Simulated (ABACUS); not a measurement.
# BaH2: band-structure run

BaH2 (P6₃/mmc, 6 atoms in the cell), computed with Kohn-Sham DFT of a periodic cell, LDA, PseudoDojo NC SR 0.4.1 LDA standard, no spin polarisation (ABACUS 3.10.1).

The structure derives from a Materials Project entry. It belongs to a series of runs on one base structure; here: bands on the converged density.

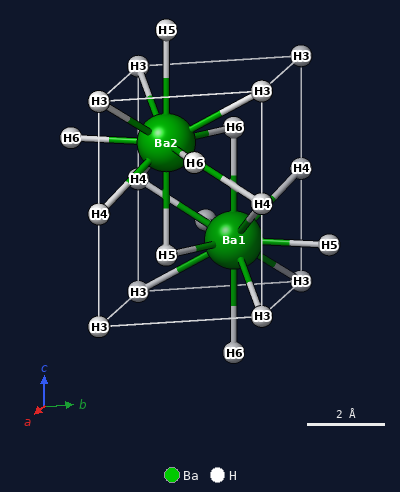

The structure as given in the input (ball-and-stick view of the cell of the calculation, seen slightly off an axis; bonded neighbours outside the cell are drawn too; atoms are numbered from 1 in the order of the input). An atom can appear more than once, as a periodic image.

### Input
```
INPUT_PARAMETERS
suffix              BaH2
calculation         nscf
basis_type          pw
pseudo_dir          ./
symmetry            -1
dft_functional      pz
ecutwfc             74.0
pseudo_rcut         7
nspin               1
nbands              22
ks_solver           dav
smearing_method     fd
smearing_sigma      0.00367493
scf_thr             1e-08
scf_nmax            100
mixing_type         broyden
mixing_beta         0.7
init_chg            file
pw_diag_thr         1e-07
out_band            1
kpar                4
```

### File STRU
```
ATOMIC_SPECIES
Ba 137.3270 Ba.upf
H 1.0080 H.upf

LATTICE_CONSTANT
1.8897261246

LATTICE_VECTORS
4.4620250523 0.0000000000 0.0000000000
-2.2310125261 3.8642270476 0.0000000000
0.0000000000 0.0000000000 6.0552925900

ATOMIC_POSITIONS
Direct

Ba
0.0
2
0.3333333333 0.6666666667 0.2500000000 1 1 1
0.6666666667 0.3333333333 0.7500000000 1 1 1

H
0.0
4
0.0000000000 0.0000000000 0.0000000000 1 1 1
0.0000000000 0.0000000000 0.5000000000 1 1 1
0.6666666667 0.3333333333 0.2500000000 1 1 1
0.3333333333 0.6666666667 0.7500000000 1 1 1
```

### File KPT
```
K_POINTS
12
Line
0.00000000 0.00000000 0.00000000 6 // G
0.50000000 0.00000000 0.00000000 6 // M
0.33333333 0.33333333 0.00000000 6 // K
0.00000000 0.00000000 0.00000000 6 // G
0.00000000 0.00000000 0.50000000 6 // A
0.50000000 0.00000000 0.50000000 6 // L
0.33333333 0.33333333 0.50000000 6 // H
0.00000000 0.00000000 0.50000000 1 // A
0.50000000 0.00000000 0.50000000 6 // L
0.50000000 0.00000000 0.00000000 1 // M
0.33333333 0.33333333 0.00000000 6 // K
0.33333333 0.33333333 0.50000000 1 // H
```

Machine: 4 threads of AMD EPYC (Zen 5), 32 GiB of memory available, shared host.

Launched with:
```bash
OMP_NUM_THREADS=1 mpirun -np 4 abacus > log
```

### Log
```
ABACUS v3.10.1

               Atomic-orbital Based Ab-initio Computation at UStc

 ------------------------------------------------------------------------------------

 READING GENERAL INFORMATION
                           global_out_dir = OUT.BaH2/
                           global_in_card = INPUT
                               pseudo_dir = ./
                              orbital_dir =
                                    DSIZE = 4
                                    GSIZE = 1

 READING UNITCELL INFORMATION
                                    ntype = 2
                  lattice constant (Bohr) = 1.88973
              lattice constant (Angstrom) = 1

 READING ATOM TYPE 1
                               atom label = Ba
                      L=0, number of zeta = 1
                      L=1, number of zeta = 1
                      L=2, number of zeta = 1
             number of atom for this type = 2

 READING ATOM TYPE 2
                               atom label = H
                      L=0, number of zeta = 1
                      L=1, number of zeta = 1
                      L=2, number of zeta = 1
             number of atom for this type = 4

                        TOTAL ATOM NUMBER = 6
DIRECT COORDINATES
    atom                   x                   y                   z     mag                  vx                  vy                  vz
taud_Ba1            0.3333333333        0.6666666667        0.2500000000  0.0000        0.0000000000        0.0000000000        0.0000000000
taud_Ba2            0.6666666667        0.3333333333        0.7500000000  0.0000        0.0000000000        0.0000000000        0.0000000000
taud_H1            0.0000000000        0.0000000000        0.0000000000  0.0000        0.0000000000        0.0000000000        0.0000000000
taud_H2            0.0000000000        0.0000000000        0.5000000000  0.0000        0.0000000000        0.0000000000        0.0000000000
taud_H3            0.6666666667        0.3333333333        0.2500000000  0.0000        0.0000000000        0.0000000000        0.0000000000
taud_H4            0.3333333333        0.6666666667        0.7500000000  0.0000        0.0000000000        0.0000000000        0.0000000000

                          Volume (Bohr^3) = 704.574
                             Volume (A^3) = 104.407

 Lattice vectors: (Cartesian coordinate: in unit of a_0)
             +4.46203                  +0                  +0
             -2.23101            +3.86423                  +0
                   +0                  +0            +6.05529
 Reciprocal vectors: (Cartesian coordinate: in unit of 2 pi/a_0)
            +0.224113           +0.129392                  -0
                   -0           +0.258784                  -0
                   +0                  -0           +0.165145
 The esolver type has been set to : ksdft_pw

                PAO radial cut off (Bohr) = 7

 Read in pseudopotential file is Ba.upf
                     pseudopotential type = NC
          exchange-correlation functional = SLAPWNOGXNOGC
                 nonlocal core correction = 1
                        valence electrons = 10
                                     lmax = 2
                           number of zeta = 3
                     number of projectors = 6
                           L of projector = 0
                           L of projector = 0
                           L of projector = 1
                           L of projector = 1
                           L of projector = 2
                           L of projector = 2
 XC functional updated to : pz
          exchange-correlation functional = PZ
                PAO radial cut off (Bohr) = 7

 Read in pseudopotential file is H.upf
                     pseudopotential type = NC
          exchange-correlation functional = SLAPWNOGXNOGC
                 nonlocal core correction = 0
                        valence electrons = 1
                                     lmax = 1
                           number of zeta = 1
                     number of projectors = 3
                           L of projector = 0
                           L of projector = 0
                           L of projector = 1
 XC functional updated to : pz
          exchange-correlation functional = PZ
     initial pseudo atomic orbital number = 14

 SETUP THE ELECTRONS NUMBER
            electron number of element Ba = 10
      total electron number of element Ba = 20
             electron number of element H = 1
       total electron number of element H = 4
            AUTOSET number of electrons:  = 24
                           occupied bands = 12
                                   NBANDS = 22
                                   NLOCAL = 54

%%%%%%%%%%%%%%%%%%%%%%%%%%%%%%%%%%%%%%%%%%%%%%%%%%%%%%%%%%%%%%%%%%%%%%%%%%%%%%%%%%%%%%%%%%%%%%%%%%%%%%%%%%
 Warning: the number of valence electrons in pseudopotential > 2 for Ba: [Xe] 6s2
 Pseudopotentials with additional electrons can yield (more) accurate outcomes, but may be less efficient.
 If you're confident that your chosen pseudopotential is appropriate, you can safely ignore this warning.
%%%%%%%%%%%%%%%%%%%%%%%%%%%%%%%%%%%%%%%%%%%%%%%%%%%%%%%%%%%%%%%%%%%%%%%%%%%%%%%%%%%%%%%%%%%%%%%%%%%%%%%%%%

 SETUP THE PLANE WAVE BASIS
 energy cutoff for charge/potential (unit:Ry) = 296
            fft grid for charge/potential = [ 48, 48, 64 ]
                        fft grid division = [ 1, 1, 1 ]
        big fft grid for charge/potential = [ 48, 48, 64 ]
                                     nbxx = 147456
                                     nrxx = 147456

 SETUP PLANE WAVES FOR CHARGE/POTENTIAL
                    number of plane waves = 60471
                         number of sticks = 1453

 PARALLEL PW FOR CHARGE/POTENTIAL
     PROC   COLUMNS(POT)             PW
        1           1453          60471
 --------------- sum -------------------
        1           1453          60471
                            number of |g| = 2703
                                  max |g| = 26.7537
                                  min |g| = 0

----------- Double Check Mixing Parameters Begin ------------
mixing_type: broyden
mixing_beta: 0.7
mixing_gg0: 1
mixing_gg0_min: 0.1
mixing_ndim: 8
----------- Double Check Mixing Parameters End ------------

 SETUP K-POINTS
                                    nspin = 1
                                   nkstot = 57
K-POINTS DIRECT COORDINATES
 KPOINTS    DIRECT_X    DIRECT_Y    DIRECT_Z  WEIGHT
       1  0.00000000  0.00000000  0.00000000  1.0000
       2  0.08333333  0.00000000  0.00000000  1.0000
       3  0.16666667  0.00000000  0.00000000  1.0000
       4  0.25000000  0.00000000  0.00000000  1.0000
       5  0.33333333  0.00000000  0.00000000  1.0000
       6  0.41666667  0.00000000  0.00000000  1.0000
       7  0.50000000  0.00000000  0.00000000  1.0000
       8  0.47222222  0.05555555  0.00000000  1.0000
       9  0.44444444  0.11111111  0.00000000  1.0000
      10  0.41666666  0.16666666  0.00000000  1.0000
      11  0.38888889  0.22222222  0.00000000  1.0000
      12  0.36111111  0.27777778  0.00000000  1.0000
      13  0.33333333  0.33333333  0.00000000  1.0000
      14  0.27777778  0.27777778  0.00000000  1.0000
      15  0.22222222  0.22222222  0.00000000  1.0000
      16  0.16666666  0.16666666  0.00000000  1.0000
      17  0.11111111  0.11111111  0.00000000  1.0000
      18  0.05555555  0.05555555  0.00000000  1.0000
      19  0.00000000  0.00000000  0.00000000  1.0000
      20  0.00000000  0.00000000  0.08333333  1.0000
      21  0.00000000  0.00000000  0.16666667  1.0000
      22  0.00000000  0.00000000  0.25000000  1.0000
      23  0.00000000  0.00000000  0.33333333  1.0000
      24  0.00000000  0.00000000  0.41666667  1.0000
      25  0.00000000  0.00000000  0.50000000  1.0000
      26  0.08333333  0.00000000  0.50000000  1.0000
      27  0.16666667  0.00000000  0.50000000  1.0000
      28  0.25000000  0.00000000  0.50000000  1.0000
      29  0.33333333  0.00000000  0.50000000  1.0000
      30  0.41666667  0.00000000  0.50000000  1.0000
[... 27 further k points ...]

           k-point number in this process = 15
       minimum distributed K point number = 14

[... K-POINTS CARTESIAN COORDINATES: 15 rows ...]

[... K-POINTS DIRECT COORDINATES: 15 rows ...]

 SETUP PLANE WAVES FOR WAVE FUNCTIONS
     energy cutoff for wavefunc (unit:Ry) = 74
              fft grid for wave functions = [ 48, 48, 64 ]
                    number of plane waves = 8997
                         number of sticks = 409

 PARALLEL PW FOR WAVE FUNCTIONS
     PROC   COLUMNS(POT)             PW
        1            409           8997
 --------------- sum -------------------
        1            409           8997

 SETUP NONLOCAL PSEUDOPOTENTIALS IN PLANE WAVE BASIS
 Ba non-local projectors:
 projector 1 L=0
 projector 2 L=0
 projector 3 L=1
 projector 4 L=1
 projector 5 L=2
 projector 6 L=2
 H non-local projectors:
 projector 1 L=0
 projector 2 L=0
 projector 3 L=1
      TOTAL NUMBER OF NONLOCAL PROJECTORS = 56

 Init Non-Local PseudoPotential table :
 Init Non-Local-Pseudopotential done.

                                     npwx = 7610

 Make real space PAO into reciprocal space.
       max mesh points in Pseudopotential = 701
     dq(describe PAO in reciprocal space) = 0.01
                                    max q = 1037

 number of pseudo atomic orbitals for Ba is 3
WARNING: norm of atomic wavefunction # 2 of atomic type Ba is 0.999994, renormalized
WARNING: norm of atomic wavefunction # 3 of atomic type Ba is 0.951606, renormalized

 number of pseudo atomic orbitals for H is 1
WARNING: norm of atomic wavefunction # 1 of atomic type H is 0.999692, renormalized

 -------------------------------------------
 NONSELF-CONSISTENT
 -------------------------------------------
                                 init_chg = file
 try to read charge from file
 Read in the charge density: OUT.BaH2//BaH2-CHARGE-DENSITY.restart

 PW ALGORITHM --------------- ION=   1  ELEC=   1--------------------------------

 k(1/57) Iter steps (avg)=15 threshold=1e-07

 k(2/57) Iter steps (avg)=17 threshold=1e-07
 k(3/57) Iter steps (avg)=18 threshold=1e-07
 k(4/57) Iter steps (avg)=23 threshold=1e-07
 k(5/57) Iter steps (avg)=19 threshold=1e-07
 k(6/57) Iter steps (avg)=17 threshold=1e-07
 k(7/57) Iter steps (avg)=17 threshold=1e-07
 k(8/57) Iter steps (avg)=16 threshold=1e-07
 k(9/57) Iter steps (avg)=17 threshold=1e-07
 k(10/57) Iter steps (avg)=19 threshold=1e-07
 k(11/57) Iter steps (avg)=19 threshold=1e-07
 k(12/57) Iter steps (avg)=22 threshold=1e-07
 k(13/57) Iter steps (avg)=20 threshold=1e-07
 k(14/57) Iter steps (avg)=18 threshold=1e-07
 k(15/57) Iter steps (avg)=30 threshold=1e-07
[... levels at 15 k points of this process ...]

 Density error is 0.00000000000
                          Error Threshold = 1.00000000000e-07
----------------------------------------------------------
     Energy           Rydberg                 eV
----------------------------------------------------------
 E_KohnSham     -117.4662250267      -1598.2099829128
 E_KS(sigma->0) -117.4662250157      -1598.2099827631
 E_Harris       -117.4662250267      -1598.2099829128
 E_band         -9.1281965800        -124.1954859516
 E_one_elec     -10.5009198710       -142.8723444873
 E_Hartree      12.8602763624        174.9730363838
 E_xc           -29.2970572316       -398.6069129823
 E_Ewald        -90.5285242644       -1231.7037615277
 E_entropy(-TS) -0.0000000220        -0.0000002994
 E_descf        0.0000000000         0.0000000000
 E_exx          0.0000000000         0.0000000000
 E_Fermi        0.5000283915         6.8032352855
----------------------------------------------------------

 charge density convergence is achieved
 final etot is -1598.2099829 eV
 EFERMI = 6.8032352855 eV

 STATE ENERGY(eV) AND OCCUPATIONS    NSPIN == 1
 1/15 kpoint (Cartesian) = 0.0000 0.0000 0.0000 (7603 pws)
       1       -21.0586      0.0350877
       2       -20.8831      0.0350877
       3       -6.85054      0.0350877
       4       -6.02364      0.0350877
       5       -6.02364      0.0350877
       6       -5.77164      0.0350877
       7       -5.77164      0.0350877
       8       -5.72070      0.0350877
       9        1.72804      0.0350877
      10        3.13157      0.0350877
      11        5.61324      0.0350877
      12        6.12760      0.0350877
      13        8.77054    2.86649e-19
      14        8.77054    2.86649e-19
      15        9.74929    9.03805e-28
      16        9.74929    9.03805e-28
      17        9.79767    3.43435e-28
      18        9.79767    3.43435e-28
      19        10.5695    6.79035e-35
      20        11.6855    1.37389e-44
      21        11.6855    1.37388e-44
      22        11.9749    4.21004e-47

 2/15 kpoint (Cartesian) = 0.018676 0.010783 0.0000 (7610 pws)
       1       -21.0539      0.0350877
       2       -20.8836      0.0350877
       3       -6.83084      0.0350877
       4       -6.05746      0.0350877
       5       -6.03709      0.0350877
       6       -5.81331      0.0350877
       7       -5.77088      0.0350877
       8       -5.73549      0.0350877
       9        1.85042      0.0350877
      10        3.20210      0.0350877
      11        5.53582      0.0350877
      12        5.83834      0.0350877
      13        8.88299    3.02414e-20
      14        9.18939    6.59525e-23
      15        9.59313    2.05317e-26
      16        9.60278    1.69278e-26
      17        9.60646    1.57268e-26
      18        9.90188    4.27273e-29
      19        10.6475    1.42677e-35
      20        11.8913    2.24492e-46
      21        12.0295    1.41355e-47
      22        12.3801    1.27409e-50

 3/15 kpoint (Cartesian) = 0.037352 0.021565 0.0000 (7608 pws)
       1       -21.0403      0.0350877
       2       -20.8854      0.0350877
       3       -6.77386      0.0350877
       4       -6.15176      0.0350877
       5       -6.07184      0.0350877
       6       -5.91886      0.0350877
       7       -5.77894      0.0350877
       8       -5.77066      0.0350877
       9        2.18977      0.0350877
      10        3.38468      0.0350877
      11        5.29019      0.0350877
      12        5.32481      0.0350877
      13        9.21655    3.83120e-23
      14        9.28073    1.06148e-23
      15        9.29624    7.78415e-24
      16        9.41281    7.56315e-25
      17        10.0564    1.94193e-30
      18        10.2078    9.41101e-32
      19        10.9440    3.79514e-38
      20        12.3603    1.89216e-50
      21        12.7405    9.43750e-54
      22        13.2438    4.00619e-58

 4/15 kpoint (Cartesian) = 0.056028 0.032348 0.0000 (7594 pws)
       1       -21.0203      0.0350877
       2       -20.8894      0.0350877
       3       -6.68609      0.0350877
       4       -6.28449      0.0350877
       5       -6.11579      0.0350877
       6       -6.04568      0.0350877
       7       -5.84790      0.0350877
       8       -5.77348      0.0350877
       9        2.66847      0.0350877
      10        3.59874      0.0350877
      11        4.79760      0.0350877
      12        5.04234      0.0350877
      13        8.98706    3.77299e-21
      14        9.15779    1.24082e-22
      15        9.36760    1.86805e-24
      16        9.75953    7.36321e-28
      17        10.6930    5.73698e-36
      18        10.7277    2.86670e-36
      19        11.7482    3.92666e-45
      20        12.5962    1.69155e-52
      21        12.8907    4.68210e-55
      22        13.8043    5.42812e-63

 5/15 kpoint (Cartesian) = 0.074704 0.043131 0.0000 (7568 pws)
       1       -20.9973      0.0350877
       2       -20.8962      0.0350877
       3       -6.57933      0.0350877
       4       -6.41920      0.0350877
       5       -6.15705      0.0350877
       6       -6.15682      0.0350877
       7       -5.93549      0.0350877
       8       -5.77877      0.0350877
       9        3.16140      0.0350877
      10        3.73846      0.0350877
      11        4.49742      0.0350877
      12        4.77041      0.0350877
      13        8.74257    5.01569e-19
      14        9.30652    6.33733e-24
      15        9.48381    1.82800e-25
      16        10.4896    3.35592e-34
      17        11.1499    6.17757e-40
      18        11.3091    2.55711e-41
      19        11.9485    7.13929e-47
      20        12.8583    8.94280e-55
      21        13.3409    5.74849e-59
      22        13.3493    4.86093e-59

 6/15 kpoint (Cartesian) = 0.093381 0.053913 0.0000 (7570 pws)
       1       -20.9768      0.0350877
       2       -20.9049      0.0350877
       3       -6.51734      0.0350877
       4       -6.47566      0.0350877
       5       -6.23157      0.0350877
       6       -6.18545      0.0350877
       7       -6.02489      0.0350877
       8       -5.78378      0.0350877
       9        3.47790      0.0350877
      10        3.79203      0.0350877
      11        4.43052      0.0350877
      12        4.57892      0.0350877
      13        8.58896    1.08286e-17
      14        9.63923    8.16661e-27
      15        9.69284    2.79490e-27
      16        11.3489    1.15348e-41
      17        11.4043    3.80519e-42
      18        11.4882    7.11017e-43
      19        11.9527    6.57454e-47
      20        12.7857    3.82004e-54
      21        13.4244    1.08263e-59
      22        13.5321    1.25682e-60

[... levels at 9 further k points ...]

 --------------------------------------------
 !FINAL_ETOT_IS -1598.209982912791 eV
 --------------------------------------------

 Output bands in file: OUT.BaH2/BANDS_1.dat
```

### Standard output
```
ABACUS v3.10.1

               Atomic-orbital Based Ab-initio Computation at UStc

 dft_functional readin is: pz
 dft_functional in pseudopot file is: SLAPWNOGXNOGC
 Please make sure this is what you need
 dft_functional readin is: pz
 dft_functional in pseudopot file is: SLAPWNOGXNOGC
 Please make sure this is what you need

%%%%%%%%%%%%%%%%%%%%%%%%%%%%%%%%%%%%%%%%%%%%%%%%%%%%%%%%%%%%%%%%%%%%%%%%%%%%%%%%%%%%%%%%%%%%%%%%%%%%%%%%%
 Warning: the number of valence electrons in pseudopotential > 2 for Ba: [Xe] 6s2
 Pseudopotentials with additional electrons can yield (more) accurate outcomes, but may be less efficient.
 If you're confident that your chosen pseudopotential is appropriate, you can safely ignore this warning.
%%%%%%%%%%%%%%%%%%%%%%%%%%%%%%%%%%%%%%%%%%%%%%%%%%%%%%%%%%%%%%%%%%%%%%%%%%%%%%%%%%%%%%%%%%%%%%%%%%%%%%%%%

 UNIFORM GRID DIM        : 48 * 48 * 64
 UNIFORM GRID DIM(BIG)   : 48 * 48 * 64
 ---------------------------------------------------------
 ---------------------------------------------------------
 SPIN    KPOINTS         PROCESSORS  THREADS
 1       57              4           4
 ---------------------------------------------------------
 Use plane wave basis
 ---------------------------------------------------------
 ELEMENT NATOM       XC
 Ba      2
 H       4
 ---------------------------------------------------------
 Initial plane wave basis and FFT box
 ---------------------------------------------------------
 -------------------------------------------
 NONSELF-CONSISTENT :
 -------------------------------------------
 START CHARGE      : file
 ITER       ETOT/eV          EDIFF/eV         DRHO     TIME/s
 DA1     -1.59820998e+03   0.00000000e+00   0.0000e+00   7.45
```

### Key numbers

| quantity | value |
| --- | --- |
| outcome | converged |
| space group (tolerance 0.01 Å) | P6₃/mmc (194) |
| electrons treated | 24 |
| gap on the band path | 1.36 eV |
| wall time | 8 s (CPU time 32 s) |
| peak memory | 0.6 GiB |
